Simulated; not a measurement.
# Cu(C2H4)(SH) (C₂H₅CuS): inputs that go wrong

Aim: try 2 inputs for Cu(C2H4)(SH) (C₂H₅CuS) as typed, read how each ends, and find what has to change.

Computed with an electronic-structure code, Gaussian basis. Level: the settings change from run to run.

## (1) The molecule

The structure was relaxed beforehand with PBE0-D4/def2-SVP.

9 atoms, charge 0, spin multiplicity 1.

Atoms are counted from 1 here; the program's logs count them from 0.

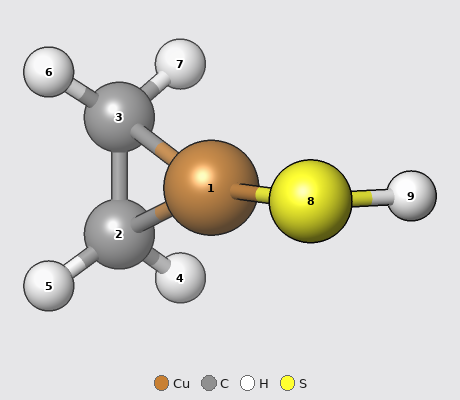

The structure; copper orange, carbon grey, hydrogen white, sulfur yellow; atoms are numbered from 1 in the order of the file.

## (2) Attempt 1

in.yaml

```yaml
crystal:
  periodic: [false, false, false]
  atoms:
    - {symbol: Cu, position_ang: [0.206556, 0.098984, -0.896588]}
    - {symbol: C, position_ang: [0.353178, -0.513195, 0.945417]}
    - {symbol: C, position_ang: [-0.203736, 0.640802, 0.962462]}
    - {symbol: H, position_ang: [-0.391691, -1.379119, 1.255145]}
    - {symbol: H, position_ang: [1.232490, -0.779852, 1.188039]}
    - {symbol: H, position_ang: [0.582073, 1.513634, 1.206324]}
    - {symbol: H, position_ang: [-1.285438, 1.013723, 1.029795]}
    - {symbol: S, position_ang: [0.169722, 0.004010, -3.022492]}
    - {symbol: H, position_ang: [-1.160585, -0.284831, -3.284431]}
basis:
  gaussian: {orbitals: cc-pVDZ, fitting: {mean_field: cc-pVTZ-jkfit}, final_grid: {core_spheres: 5, valence_spheres: 4, degree: 11}}
total_charge: 3
magnetization: {spin_polarized: true, initial_magnetization: 1}
hamiltonian: {xc: {name: r2SCANh}, dispersion: d3bjatm}
scf: {omitted_lower_state_checks: [starts]}
output: {forces: true}
```

The run is started by

```console
> dft run in.yaml --threads 4 --pin off --events-out ev --progress --plain --max-ram 3916MiB
```

Output:

```text
Functional definition: r2SCANh
  name "r2SCANh"
  cite "Bursch, Neugebauer, Ehlert & Grimme, J. Chem. Phys. 156, 134105 (2022) doi:10.1063/5.0086040"
  cite "Furness, Kaplan, Ning, Perdew & Sun, J. Phys. Chem. Lett. 11, 8208 (2020) doi:10.1021/acs.jpclett.0c02405"
  cite "Furness, Kaplan, Ning, Perdew & Sun, J. Phys. Chem. Lett. 11, 9248 (2020) doi:10.1021/acs.jpclett.0c03077"
  parent r2scan
  parameter a = 0.1
  parameter k0 = 0.174
  parameter k1 = 0.065
  parameter a1 = 4.9479
  exchange = (1 - a)*r2scan_x(k0 = k0, k1 = k1, a1 = a1) + a*exact_x
  correlation = r2scan_c
these checks for a lower state are left out or cut short: starts
Error: <dir> the basis set cc-pVTZ-JKFIT has no functions for Cu
```

Run time: 0.3 s. Hardware: 4 threads of Arm Neoverse V1, shared host.

**Diagnosis.** The program refused the input. The fitting set named has no entry for an element of this molecule. Cure: leave the fitting key out, or name a set that covers all elements and suits the basis. The input also asks for charge 3 and multiplicity 2, not those of the species named; set them back first. Its coordinates are also moved off the relaxed structure.

## (3) Attempt 2

in.yaml

```yaml
crystal:
  periodic: [false, false, false]
  atoms:
    - {symbol: Cu, position_ang: [0.150647, 0.042264, -0.843711]}
    - {symbol: C, position_ang: [0.338608, -0.596556, 1.096468]}
    - {symbol: C, position_ang: [-0.111347, 0.699183, 1.081674]}
    - {symbol: H, position_ang: [-0.354074, -1.439747, 1.191237]}
    - {symbol: H, position_ang: [1.402402, -0.829751, 1.213464]}
    - {symbol: H, position_ang: [0.577778, 1.544025, 1.186578]}
    - {symbol: H, position_ang: [-1.178297, 0.932915, 1.163961]}
    - {symbol: S, position_ang: [0.224120, 0.044502, -2.983052]}
    - {symbol: H, position_ang: [-1.049836, -0.396844, -3.106618]}
basis:
  gaussian: {orbitals: "6-31G*", fitting: {mean_field: def2-universal-jkfit}}
total_charge: 1
magnetization: {spin_polarized: true, initial_magnetization: 1}
hamiltonian: {xc: {name: TPSS}, dispersion: d4}
scf: {lower_state_search: off}
```

The command is unchanged.

Output:

```text
Error: YAML parse error: error: line 17 column 19: hamiltonian.xc: no functional is named "TPSS"; the names, which are not case-sensitive, are SVWN5, SPW92, PBE, PBE0, PBEsol, revPBE, revPBE0, RPBE, rPW86-PBE, HSE06, wPBEh, LC-wPBE, HISS, HF, BLYP, B3LYP, B3LYP5, BHLYP, CAM-B3LYP, r2SCAN, r2SCANh, r2SCAN0, r2SCAN50, B97, wB97, wB97X, wB97X-V, B97M-V, wB97M-V, B2PLYP, B2GP-PLYP, PBE0-DH, PBE-QIDH
  --> <input>:17:19
   |
15 | total_charge: 1
16 | magnetization: {spin_polarized: true, initial_magnetization: 1}
17 | hamiltonian: {xc: {name: TPSS}, dispersion: d4}
   |                   ^ hamiltonian.xc: no functional is named "TPSS"; the names, which are not case-sensitive, are SVWN5, SPW92, PBE, PBE0, PBEsol, revPBE, revPBE0, RPBE, rPW86-PBE, HSE06, wPBEh, LC-wPBE, HISS, HF, BLYP, B3LYP, B3LYP5, BHLYP, CAM-B3LYP, r2SCAN, r2SCANh, r2SCAN0, r2SCAN50, B97, wB97, wB97X, wB97X-V, B97M-V, wB97M-V, B2PLYP, B2GP-PLYP, PBE0-DH, PBE-QIDH
18 | scf: {lower_state_search: off}
   |
```

Run time: 0.05 s. Hardware: 4 threads of Arm Neoverse V1, shared host.

Diagnosis: Refused before any calculation. The method's name isn't one that the program takes here. It also asks for charge 1 and multiplicity 2, another species or state than the molecule above. Cure: name a functional that the program knows, and set charge and spin to those of the species named.

## (4) Summary

| attempt | level | ended | cause | time |
| --- | --- | --- | --- | --- |
| 1 | r2SCANh/cc-pVDZ | refused | the fitting set named has no entry for an element of this molecule | 0.3 s |
| 2 | TPSS/6-31G* | refused | the method's name isn't one that the program takes here | 0.05 s |

**Reading.** 2 refused. A refusal costs next to no computing time.
